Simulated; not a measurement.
# TaPtSe4: what a guessed cell relaxes into, part 3 of 4

Where does this trial cell of TaPtSe4 go when cell and atoms are let free?

DFT PBE, scalar-relativistic, plane waves, PAW. Earlier steps stand in the parts before.

## Step 5: Spin check on a coarse mesh

input.yaml reads:

```yaml
crystal:
  lattice:
    - [0.0, 3.8762232142, 3.8762232142]
    - [3.8762232142, 0.0, 3.8762232142]
    - [3.8762232142, 3.8762232142, 0.0]
  atoms:
    - { symbol: Ta, position: [0.75, 0.75, 0.75], spin: 1.0 }
    - { symbol: Pt, position: [0.0, 0.0, 0.0], spin: 1.0 }
    - { symbol: Se, position: [0.3753074197, 0.3753074197, 0.8740777408] }
    - { symbol: Se, position: [0.8740777408, 0.3753074197, 0.3753074197] }
    - { symbol: Se, position: [0.3753074197, 0.3753074197, 0.3753074197] }
    - { symbol: Se, position: [0.3753074197, 0.8740777408, 0.3753074197] }
basis:
  ecutwfc: 420
kpoints:
  mp_grid: { grid: [4, 4, 4] }
hamiltonian:
  xc: pbe
scf:
  occupations: { method: gaussian, width: 0.1 }
  lower_state_search: "off"
output:
  forces: true
  stress: true
  eigenvalues: true
  populations: true
magnetization:
  spin_polarized: true
```

On the command line:

```bash
dft run input.yaml --threads 1 --pin off --max-ram 2048MiB --backend cpu --events-out ev --progress --plain --runs-dir out
```

Standard output, shortened:

```text
[...]
SCF converged after 17 iterations
Magnetization: -0.0000 μB (47.5000 up, 47.5000 down)
Absolute magnetization: 0.0000 μB (∫|ρ↑−ρ↓|, with the PAW one-centre terms)
Spin contamination: 0.0000 ħ² per cell (⟨S²⟩ above its minimum at these occupations)
[...]
        0.000000      -0.000000      -0.025011
  P = ⅓ Tr σ = -0.0250 GPa (-0.250 kbar)
--- Band table (eV; the first three rows and the last of 16) ---
[...]
--- Löwdin populations: 6 sites ---
  site symbol       q [e]    m [muB]
     0     Ta     12.5454    -0.0000
     1     Pt     18.1632     0.0000
     2     Se     15.9384     0.0000
     3     Se     15.9384     0.0000
     4     Se     15.9384     0.0000
     5     Se     15.9384     0.0000
  spilling = 0.005660 (of n_electrons = 95.000000)
```

It took 17 s on 1 thread of Arm Neoverse V2, shared host; peak memory 0.41 GiB.

Per atom:

```csv
atom,Löwdin electrons
Ta1,12.55
Pt2,18.16
Se3,15.94
Se4,15.94
Se5,15.94
Se6,15.94
```

The Löwdin counts miss 0.54 of the 95 electrons, which the atomic orbitals do not span, so they are no charges.

The same cell is solved with trial moments on Pt and Ta. The largest site moment that stays is 0.00 μB and the cell's total 0.00 μB. The workflow keeps spin only above 0.25 μB on a site, so the next run goes without spin.

## Step 6: Final relaxation

The end of the coarse run is made exact in the group found at a tolerance of 0.06 Å and reduced to its primitive cell.

input.yaml reads:

```yaml
crystal:
  lattice:
    - [0.0, 3.8762232142, 3.8762232142]
    - [3.8762232142, 0.0, 3.8762232142]
    - [3.8762232142, 3.8762232142, 0.0]
  atoms:
    - { symbol: Ta, position: [0.75, 0.75, 0.75] }
    - { symbol: Pt, position: [0.0, 0.0, 0.0] }
    - { symbol: Se, position: [0.3753074197, 0.3753074197, 0.8740777408] }
    - { symbol: Se, position: [0.8740777408, 0.3753074197, 0.3753074197] }
    - { symbol: Se, position: [0.3753074197, 0.3753074197, 0.3753074197] }
    - { symbol: Se, position: [0.3753074197, 0.8740777408, 0.3753074197] }
basis:
  ecutwfc: 420
kpoints:
  mp_grid: { grid: [8, 8, 8] }
hamiltonian:
  xc: pbe
scf:
  occupations: { method: gaussian, width: 0.1 }
output:
  forces: true
  stress: true
  eigenvalues: true
  write_density: true
  write_potential: true
  elf: true
  volumetric_format: npy
relax:
  adjacent_minimum: "off"
  f_tol: 0.01
  max_steps: 80
  cell: { stress_tol: 0.05 }
```

On the command line:

```bash
dft run input.yaml --threads 1 --pin off --max-ram 2048MiB --backend cpu --events-out ev --progress --plain --runs-dir out
```

Standard output:

```text
Warning: RAYON_NUM_THREADS=1 ignored (pool sized by the plan → 1); use --threads N
Engine: dft, aarch64-unknown-linux-gnu
Pseudopotentials: kind: paw
Pseudopotential: Ta, paw, valence charge 13, recommended cutoff 420 eV (normal), Ta.paw
Pseudopotential: Pt, paw, valence charge 18, recommended cutoff 420 eV (normal), Pt.paw
Pseudopotential: Se, paw, valence charge 16, recommended cutoff 420 eV (normal), Se.paw
Functional definition: PBE
  parameter kappa = 0.804
  parameter beta = 0.06672455060314922
  exchange = pbe_x(kappa = kappa, mu = beta*pi^2/3)
  correlation = pbe_c(beta = beta)
Crystal: 6 atoms, lattice volume = 116.481 Å³
Basis set: ecut = 420 eV, 2229 PW (Γ), exchange–correlation on 80×80×80 points (8 copies of the dense FFT grid, shifted against one another)
Bands: 57, of which v1, the nominal top of the filled ones, is band 48 counted from 1 (47 counted from 0)
Symmetry: 24 space group operations
Space group: F-43m (ITA 216), of the structure as read, at distance tolerance 4.9e-5 Å
k-points: 29 of 512 (time reversal used)
Non-local potential: Ta, projectors of the file, l = 0: 3, l = 1: 2, l = 2: 2, l = 3: 1
Non-local potential: Pt, projectors of the file, l = 0: 3, l = 1: 2, l = 2: 2, l = 3: 1
Non-local potential: Se, projectors of the file, l = 0: 2, l = 1: 2, l = 2: 3, l = 3: 1
PAW form: soft (Blöchl's): semilocal exchange-correlation on the pseudo side does not see the compensation charge
PAW one-centre angular grid: Ta, 590 points (default); XC on 64 Gauss nodes
PAW one-centre angular grid: Pt, 590 points (default); XC on 64 Gauss nodes
PAW one-centre angular grid: Se, 590 points (default); XC on 64 Gauss nodes
Initial density: superposition of atomic densities (neutral atoms: chi_scale 0, normalization atom), corrected by the library's trained network
Initial wavefunctions: pseudopotential atomic-orbital guess
Functional: x = pbe(κ = 0.804, μ = 0.2195149727645171), c = pbe(β = 0.06672455060314922)
SCF iter   1: F=—  HF=-44325.354624 eV  |F-HF|=—  |Δ(HF+E_count)|=         —  Δρ=6.80e-3  dr2=1.33e-1  ethr=1.77e-3  ⟨swp⟩=6.3  Hψ=5513  notcnv=0
preconditioner: auto → Kerker (q_TF=auto, 2.637 Å⁻¹)  [metal: Δε(μ)=0.045 eV  Ē_g=7.253 eV  σ=0.100 eV  W_gap=0.25  n_scr=26 (ndim 8)  ℏωp=21.5 eV  f_vac=0.000  D(μ)=5.15/eV (n_scr^D=58)]
SCF iter   2: F=—  HF=-44325.347930 eV  |F-HF|=—  |Δ(HF+E_count)|=   6.69e-3  Δρ=3.93e-3  dr2=4.37e-2  ethr=1.40e-4  ⟨swp⟩=1.0  Hψ=1914  notcnv=0
SCF iter   3: F=—  HF=-44325.343310 eV  |F-HF|=—  |Δ(HF+E_count)|=   4.62e-3  Δρ=5.52e-4  dr2=3.93e-4  ethr=4.60e-5  ⟨swp⟩=1.3  Hψ=1636  notcnv=0
SCF iter   4: F=—  HF=-44325.343336 eV  |F-HF|=—  |Δ(HF+E_count)|=   2.57e-5  Δρ=1.43e-4  dr2=2.61e-5  ethr=4.13e-7  ⟨swp⟩=2.0  Hψ=2157  notcnv=0
SCF iter   5: F=—  HF=-44325.343349 eV  |F-HF|=—  |Δ(HF+E_count)|=   1.32e-5  Δρ=2.94e-5  dr2=1.19e-6  ethr=2.75e-8  ⟨swp⟩=2.4  Hψ=2762  notcnv=0
SCF iter   6: F=—  HF=-44325.343348 eV  |F-HF|=—  |Δ(HF+E_count)|=   1.00e-6  Δρ=1.56e-5  dr2=5.04e-7  ethr=1.05e-10  ⟨swp⟩=12.1  Hψ=14341  notcnv=0
SCF iter   7: F=-44325.343348 eV  HF=-44325.343348 eV  |F-HF|=5.94e-9  |Δ(HF+E_count)|=   2.12e-8  Δρ=4.93e-6  dr2=2.52e-8  ethr=1.05e-10  ⟨swp⟩=5.8  Hψ=10633  notcnv=0
SCF 1 converged in 7 iterations: F = -44325.343348 eV  dr2 = 2.52e-8
relax step   1: F+E_penalty+E_count = -44325.34334786 eV  Δ(F+E_penalty+E_count) = +0.000e0 eV  max|allowed force component| = 4.514e-2 eV/Å  Δτ_max = 0.0000 Å  P = -0.568 GPa  Ω = 116.481 Å³  (7 SCF iters, dr2 threshold 1.00e-7 eV, accepted)
Crystal: 6 atoms, lattice volume = 115.299 Å³
Initial density: handed on by an earlier stage of this run
Initial wavefunctions: those handed on with the density
iter 1 solved again at ethr=1.75e-5 eV; its pass at ethr=3.10e-3 eV (dr2=1.66e-2 eV) is discarded
SCF iter   1: F=—  HF=-44325.346010 eV  |F-HF|=—  |Δ(HF+E_count)|=         —  Δρ=2.11e-3  dr2=1.69e-2  ethr=1.75e-5  ⟨swp⟩=1.0  Hψ=5263  notcnv=0
preconditioner: auto → Kerker (q_TF=auto, 2.642 Å⁻¹)  [metal: Δε(μ)=0.026 eV  Ē_g=7.269 eV  σ=0.100 eV  W_gap=0.15  n_scr=26 (ndim 8)  ℏωp=21.6 eV  f_vac=0.000  D(μ)=5.50/eV (n_scr^D=58)]
SCF iter   2: F=—  HF=-44325.345056 eV  |F-HF|=—  |Δ(HF+E_count)|=   9.54e-4  Δρ=1.13e-3  dr2=5.06e-3  ethr=1.75e-5  ⟨swp⟩=1.0  Hψ=1653  notcnv=0
SCF iter   3: F=—  HF=-44325.344633 eV  |F-HF|=—  |Δ(HF+E_count)|=   4.23e-4  Δρ=1.33e-4  dr2=4.20e-5  ethr=5.33e-6  ⟨swp⟩=1.1  Hψ=1655  notcnv=0
SCF iter   4: F=—  HF=-44325.344634 eV  |F-HF|=—  |Δ(HF+E_count)|=   1.15e-6  Δρ=3.60e-5  dr2=2.76e-6  ethr=4.42e-8  ⟨swp⟩=2.0  Hψ=2868  notcnv=0
iter 5 did not close the SCF: its close was put off for the readings that it lacked (scf_convergence_deferred on its scf_iter line)
SCF iter   5: F=-44325.344632 eV  HF=-44325.344632 eV  |F-HF|=1.78e-7  |Δ(HF+E_count)|=   2.53e-6  Δρ=1.91e-5  dr2=4.45e-7  ethr=2.91e-9  ⟨swp⟩=2.0  Hψ=2864  notcnv=0
SCF iter   6: F=-44325.344632 eV  HF=-44325.344632 eV  |F-HF|=4.23e-8  |Δ(HF+E_count)|=   1.89e-8  Δρ=5.87e-6  dr2=7.08e-8  ethr=4.68e-10  ⟨swp⟩=6.0  Hψ=11095  notcnv=0
SCF 2 converged in 6 iterations: F = -44325.344632 eV  dr2 = 7.08e-8
relax step   2: F+E_penalty+E_count = -44325.34463175 eV  Δ(F+E_penalty+E_count) = -1.284e-3 eV  max|allowed force component| = 2.458e-2 eV/Å  Δτ_max = 0.0056 Å  P = +0.392 GPa  Ω = 115.299 Å³  energy of the carried Pulay correction = +1.860e-4 eV  (6 SCF iters, dr2 threshold 6.00e-7 eV, accepted)
Crystal: 6 atoms, lattice volume = 115.778 Å³
iter 1 solved again at ethr=2.81e-6 eV; its pass at ethr=3.10e-3 eV (dr2=2.67e-3 eV) is discarded
SCF iter   1: F=—  HF=-44325.345514 eV  |F-HF|=—  |Δ(HF+E_count)|=         —  Δρ=8.49e-4  dr2=2.77e-3  ethr=2.81e-6  ⟨swp⟩=1.0  Hψ=5135  notcnv=0
preconditioner: auto → Kerker (q_TF=auto, 2.640 Å⁻¹)  [metal: Δε(μ)=0.028 eV  Ē_g=7.259 eV  σ=0.100 eV  W_gap=0.16  n_scr=26 (ndim 8)  ℏωp=21.6 eV  f_vac=0.000  D(μ)=5.33/eV (n_scr^D=58)]
SCF iter   2: F=—  HF=-44325.345361 eV  |F-HF|=—  |Δ(HF+E_count)|=   1.53e-4  Δρ=4.55e-4  dr2=8.26e-4  ethr=2.81e-6  ⟨swp⟩=1.0  Hψ=1653  notcnv=0
SCF iter   3: F=—  HF=-44325.345290 eV  |F-HF|=—  |Δ(HF+E_count)|=   7.07e-5  Δρ=5.21e-5  dr2=6.06e-6  ethr=8.70e-7  ⟨swp⟩=1.1  Hψ=1655  notcnv=0
SCF iter   4: F=—  HF=-44325.345296 eV  |F-HF|=—  |Δ(HF+E_count)|=   5.78e-6  Δρ=1.50e-5  dr2=5.17e-7  ethr=6.38e-9  ⟨swp⟩=2.0  Hψ=2877  notcnv=0
iter 5 did not close the SCF: its close was put off for the readings that it lacked (scf_convergence_deferred on its scf_iter line)
SCF iter   5: F=-44325.345295 eV  HF=-44325.345295 eV  |F-HF|=1.92e-8  |Δ(HF+E_count)|=   4.32e-7  Δρ=7.59e-6  dr2=6.15e-8  ethr=5.45e-10  ⟨swp⟩=2.0  Hψ=2863  notcnv=0
SCF iter   6: F=-44325.345295 eV  HF=-44325.345295 eV  |F-HF|=7.87e-9  |Δ(HF+E_count)|=   3.57e-9  Δρ=2.45e-6  dr2=1.25e-8  ethr=6.47e-11  ⟨swp⟩=5.2  Hψ=10267  notcnv=0
SCF 3 converged in 6 iterations: F = -44325.345295 eV  dr2 = 1.25e-8
relax step   3: F+E_penalty+E_count = -44325.34529541 eV  Δ(F+E_penalty+E_count) = -6.637e-4 eV  max|allowed force component| = 6.055e-4 eV/Å  Δτ_max = 0.0020 Å  P = -0.004 GPa  Ω = 115.778 Å³  energy of the carried Pulay correction = +1.105e-4 eV  (6 SCF iters, dr2 threshold 3.84e-7 eV, accepted)
Initial wavefunctions: pseudopotential atomic-orbital guess (no wavefunctions were taken with the density)
iter 1 solved again at ethr=6.98e-8 eV; its pass at ethr=3.10e-3 eV (dr2=6.63e-5 eV) is discarded
SCF iter   1: F=—  HF=-44325.345176 eV  |F-HF|=—  |Δ(HF+E_count)|=         —  Δρ=8.01e-6  dr2=2.34e-8  ethr=6.98e-8  ⟨swp⟩=3.0  Hψ=9837  notcnv=0
preconditioner: auto → Kerker (q_TF=auto, 2.640 Å⁻¹)  [metal: Δε(μ)=0.032 eV  Ē_g=7.255 eV  σ=0.100 eV  W_gap=0.18  n_scr=26 (ndim 8)  ℏωp=21.6 eV  f_vac=0.000  D(μ)=5.37/eV (n_scr^D=58)]
SCF iter   2: F=—  HF=-44325.345181 eV  |F-HF|=—  |Δ(HF+E_count)|=   5.74e-6  Δρ=4.39e-6  dr2=7.60e-9  ethr=2.46e-11  ⟨swp⟩=2.9  Hψ=3402  notcnv=0
SCF iter   3: F=—  HF=-44325.345181 eV  |F-HF|=—  |Δ(HF+E_count)|=   1.83e-9  Δρ=1.15e-6  dr2=1.42e-9  ethr=8.01e-12  ⟨swp⟩=2.0  Hψ=1682  notcnv=0
SCF iter   4: F=—  HF=-44325.345181 eV  |F-HF|=—  |Δ(HF+E_count)|=  5.82e-11  Δρ=3.34e-7  dr2=1.28e-10  ethr=1.50e-12  ⟨swp⟩=2.8  Hψ=2373  notcnv=0
iter 5 did not close the SCF: its close was put off for the readings that it lacked (scf_convergence_deferred on its scf_iter line)
SCF iter   5: F=-44325.345181 eV  HF=-44325.345181 eV  |F-HF|=7.28e-12  |Δ(HF+E_count)|=    0.00e0  Δρ=4.78e-8  dr2=3.09e-12  ethr=1.00e-12  ⟨swp⟩=1.0  Hψ=1653  notcnv=0
iter 6 did not close the SCF: its close was put off for the readings that it lacked (scf_convergence_deferred on its scf_iter line)
SCF iter   6: F=-44325.345181 eV  HF=-44325.345181 eV  |F-HF|=1.46e-11  |Δ(HF+E_count)|=  2.18e-11  Δρ=1.11e-8  dr2=1.57e-13  ethr=1.00e-12  ⟨swp⟩=1.0  Hψ=1653  notcnv=0
iter 7 did not close the SCF: its close was put off for the readings that it lacked (scf_convergence_deferred on its scf_iter line)
SCF iter   7: F=-44325.345181 eV  HF=-44325.345181 eV  |F-HF|=0.00e0  |Δ(HF+E_count)|=  7.28e-12  Δρ=4.28e-9  dr2=2.19e-14  ethr=1.00e-12  ⟨swp⟩=1.0  Hψ=1653  notcnv=0
iter 8 did not close the SCF: its close was put off for the readings that it lacked (scf_convergence_deferred on its scf_iter line)
SCF iter   8: F=-44325.345181 eV  HF=-44325.345181 eV  |F-HF|=0.00e0  |Δ(HF+E_count)|=    0.00e0  Δρ=7.83e-10  dr2=7.59e-16  ethr=1.00e-12  ⟨swp⟩=1.0  Hψ=1653  notcnv=0
SCF iter   9: F=-44325.345181 eV  HF=-44325.345181 eV  |F-HF|=1.46e-11  |Δ(HF+E_count)|=    0.00e0  Δρ=2.83e-10  dr2=1.42e-16  ethr=1.00e-12  ⟨swp⟩=2.0  Hψ=4360  notcnv=0
SCF 4 converged in 9 iterations: F = -44325.345181 eV  dr2 = 1.42e-16
relax step   4: F+E_penalty+E_count = -44325.34518146 eV  Δ(F+E_penalty+E_count) = +1.139e-4 eV  max|allowed force component| = 6.086e-4 eV/Å  Δτ_max = 0.0000 Å  P = -0.004 GPa  Ω = 115.778 Å³  stress off target by 4.21e-3 GPa  SCF on the basis re-selected at this cell (its energy is not comparable with the rows above)  (9 SCF iters)
basis re-selected at this cell: Δ(F+E_penalty+E_count) = +1.139e-4 eV, ΔP = +0.000 GPa vs the last step (what re-selecting the basis moved, of the pressure what is left beyond the Pulay correction that the steps carried, after the strain that the cell walked since its last selection, with what the two solves' SCF thresholds leave and, on support functions, any second-order correction that the steps lacked; it is no measure of the basis error at this ecutwfc). This SCF's stress stands 4.21e-3 GPa from its target on what of the cell is left free (relax.cell.stress_tol is 5.00e-2 GPa) and its largest allowed force component is 6.09e-4 eV/Å (relax.f_tol is 1.00e-2 eV/Å): within both
SCF converged after 9 iterations
Free energy (F): -44325.345181 eV
Harris-Foulkes:  -44325.345181 eV  (|F-HF|=1.46e-11)
Internal energy: -44325.318351 eV  (E = F + TS)
E sigma→0 (E₀):  -44325.331766 eV
Entropy (-TS):   -0.026830 eV (-4.472 meV/atom)
Fermi energy:    14.617559 eV
--- Per-component energies (eV) ---
  E_band       = -1654.825824
  E_kinetic    = 1470.465175
  E_local      = -10817.134588  (includes V_loc(G=0)·N_el)
  E_nonlocal   = -2159.547057
  E_hartree    = 5140.504399
  E_xc         = -893.609253
  E_vxc        = -895.031876  (∫ρ·V_xc dr)
  E_paw        = -25499.721698  (= ΣΔE_a)
  E_vpaw       = 465.415708  (= ΣTr[D̂ρ^β])
  E_aug_tail   = -0.001983  (compensation charges beyond the density's cutoff)
  E_ewald      = -11566.273345
  E_smearing   = -0.026830  (= −TS)
  E_closure    = 0.000000  (closes the sum)
  Σ components = -44325.345181   (vs F -44325.345181, Δ=0.00e0)
--- Forces (eV/Å), atoms counted from 1 ---
  atom   1  Ta     0.00000000    -0.00000000     0.00000000
  atom   2  Pt    -0.00000000     0.00000000    -0.00000000
  atom   3  Se     0.00060861     0.00060861    -0.00060861
  atom   4  Se    -0.00060861     0.00060861     0.00060861
  atom   5  Se    -0.00060861    -0.00060861    -0.00060861
  atom   6  Se     0.00060861    -0.00060861     0.00060861
  max |Σ_I F_I| component: 1.17e-16 eV/Å
--- Stress (GPa, compression-positive) ---
       -0.004214       0.000000       0.000000
        0.000000      -0.004214      -0.000000
        0.000000      -0.000000      -0.004214
  P = ⅓ Tr σ = -0.0042 GPa (-0.042 kbar)
--- Band table (eV; the first three rows and the last of 29) ---
  k-point 0: bands = ["-82.7777", "-55.1475", "-37.0267", "-37.0267", "-37.0267", "-34.5598", "-34.5415", "-34.5415", "-34.5415", "-34.5350", "-34.5350", "-34.5172", "-34.5172", "-34.5172", "-34.5001", "-34.5001", "-34.5001", "-34.4753", "-34.4753", "-34.4753", "-34.4707", "-34.4707", "-34.4648", "-34.4648", "-34.4648", "-21.5063", "-21.5063", "-21.5063", "-2.7233", "1.8496", "1.8496", "1.8496", "5.3060", "7.8130", "7.8130", "7.8130", "8.8819", "8.8819", "11.2968", "12.5627", "12.5627", "12.5627", "13.5355", "13.5355", "15.2135", "15.2135", "15.2135", "15.9131", "15.9131", "15.9131", "16.0504", "16.0504", "16.7313", "16.7313", "16.7313", "17.4716", "17.5487"]
  k-point 1: bands = ["-82.7777", "-55.1475", "-37.0267", "-37.0267", "-37.0267", "-34.5589", "-34.5412", "-34.5408", "-34.5408", "-34.5344", "-34.5344", "-34.5184", "-34.5173", "-34.5173", "-34.5012", "-34.5012", "-34.5001", "-34.4753", "-34.4751", "-34.4751", "-34.4707", "-34.4707", "-34.4653", "-34.4653", "-34.4648", "-21.5064", "-21.5063", "-21.5063", "-2.6427", "1.4957", "1.8234", "1.8234", "5.6791", "7.7916", "7.9255", "7.9255", "8.9832", "8.9832", "11.6854", "12.4857", "12.4857", "12.5303", "13.4659", "13.4659", "14.6416", "14.8757", "14.8757", "15.6705", "15.6705", "15.9142", "15.9142", "15.9281", "16.2351", "16.9211", "17.2259", "17.2259", "17.6247"]
  k-point 2: bands = ["-82.7777", "-55.1475", "-37.0267", "-37.0267", "-37.0267", "-34.5566", "-34.5400", "-34.5396", "-34.5396", "-34.5318", "-34.5318", "-34.5217", "-34.5175", "-34.5175", "-34.5041", "-34.5041", "-34.5001", "-34.4753", "-34.4744", "-34.4744", "-34.4709", "-34.4709", "-34.4664", "-34.4664", "-34.4648", "-21.5068", "-21.5064", "-21.5064", "-2.4148", "0.7746", "1.7625", "1.7625", "6.2476", "8.1095", "8.1806", "8.1806", "9.3235", "9.3235", "12.1976", "12.2188", "12.2188", "12.6081", "13.3228", "13.3228", "14.0609", "14.0980", "14.0980", "14.9823", "15.4010", "15.4010", "15.7456", "15.7456", "15.9649", "16.5425", "17.3198", "17.3198", "18.6091"]
  k-point 28: bands = ["-82.7777", "-55.1475", "-37.0268", "-37.0267", "-37.0267", "-34.5451", "-34.5450", "-34.5342", "-34.5342", "-34.5275", "-34.5273", "-34.5230", "-34.5230", "-34.5138", "-34.5137", "-34.5076", "-34.5076", "-34.4740", "-34.4740", "-34.4717", "-34.4716", "-34.4700", "-34.4700", "-34.4675", "-34.4674", "-21.5070", "-21.5069", "-21.5066", "-1.1451", "-1.0936", "1.4832", "1.5045", "8.3787", "8.4071", "8.4483", "8.4613", "10.6797", "10.7539", "11.0896", "11.1459", "12.1102", "12.4320", "12.8028", "12.9500", "13.2865", "13.6747", "13.9432", "14.3470", "14.3470", "14.7329", "15.4163", "15.7810", "16.0534", "16.6226", "17.1417", "17.3230", "19.3595"]
--- Relaxed structure (3 steps of the walk, 3 accepted, 1 SCFs on fresh bases) ---
  F+E_penalty+E_count = -44325.34518146 eV   max|allowed force component| = 6.086e-4 eV/Å   (the final SCF, on the basis selected at the relaxed cell)
  cell:  # Å, volume = 115.7776 Å³
    - [-1.1209818472370297e-33, 3.868401307043386, 3.868401307043386]
    - [3.868401307043386, -5.4010943548693255e-33, 3.868401307043386]
    - [3.868401307043386, 3.868401307043386, -7.94878037131712e-33]
  atoms:
    - { symbol: Ta, position: [0.7500000000000001, 0.7500000000000001, 0.7500000000000001] }
    - { symbol: Pt, position: [-1.1499558481980988e-17, -1.1527529063461282e-17, -1.1583470226421847e-17] }
    - { symbol: Se, position: [0.37504040233195973, 0.37504040233195973, 0.8748787930041209] }
    - { symbol: Se, position: [0.8748787930041209, 0.37504040233195973, 0.3750404023319597] }
    - { symbol: Se, position: [0.37504040233195973, 0.37504040233195973, 0.37504040233195973] }
    - { symbol: Se, position: [0.37504040233195973, 0.8748787930041209, 0.3750404023319597] }
```

Wall time 79 s (1 thread of Arm Neoverse V2, shared host); peak memory 0.44 GiB.

The steps of the relaxation:

```
step  energy from step 1 (eV/cell)  largest force component (eV/Å)  pressure (GPa)  volume (Å³)
   1                        0.0000                          0.0451           -0.57       116.48
   2                       -0.0013                          0.0246            0.39       115.30
   3                       -0.0019                          0.0006            0.00       115.78
   4                       -0.0018                          0.0006            0.00       115.78
```

Step 1 is the start. Step 4 repeats the geometry before it on a plane-wave basis chosen anew for that cell, so its energy need not be comparable with the rows above.

Lengths and angles in the start's conventional setting:

|  | before | after | change |
| --- | --- | --- | --- |
| a (Å) | 7.752 | 7.737 | -0.2 % |
| b (Å) | 7.752 | 7.737 | -0.2 % |
| c (Å) | 7.752 | 7.737 | -0.2 % |
| volume (Å³/atom) | 19.41 | 19.30 | -0.6 % |
| shortest distance (Å) | 2.734 | 2.734 | 0.0 % |
| space group (0.01 Å) | F-43m | F-43m | same |

The run keeps the 24 symmetry operations of the start, so it could not have lowered the symmetry.

The maps below are laid out on this run's own conventional cell (a, b, c = 7.737, 7.737, 7.737 Å).

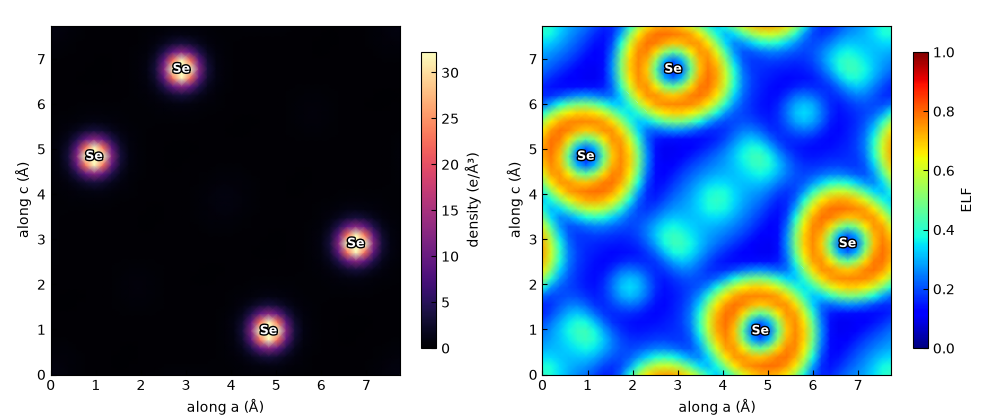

Density (left) and ELF (right) in a lattice plane of the grid's cell (edges 7.74 and 7.74 Å, at 0.125 of the third edge), which holds Se. Only atoms in the plane are labelled; the density scale stops at 32.23 e/Å³. Both are smooth fields of the valence electrons: close to the nuclei they are not physical.

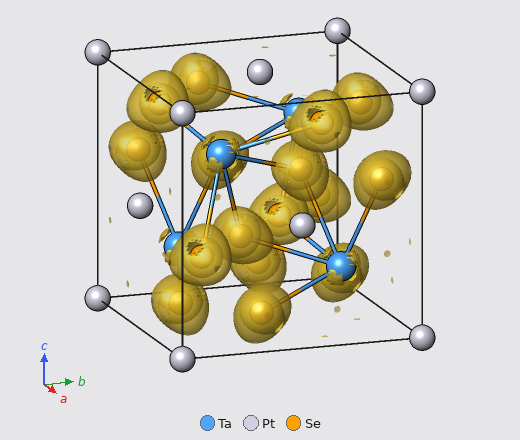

Surface of ELF = 0.74, drawn in one cell.

Maxima of ELF outside the ion cores: 0.80 beside Se, off the lines to its neighbours, 0.8 Å from Se; 0.80 in the shell around Se, 0.8 Å from Se.

(Part 3 of 4 ends here.)
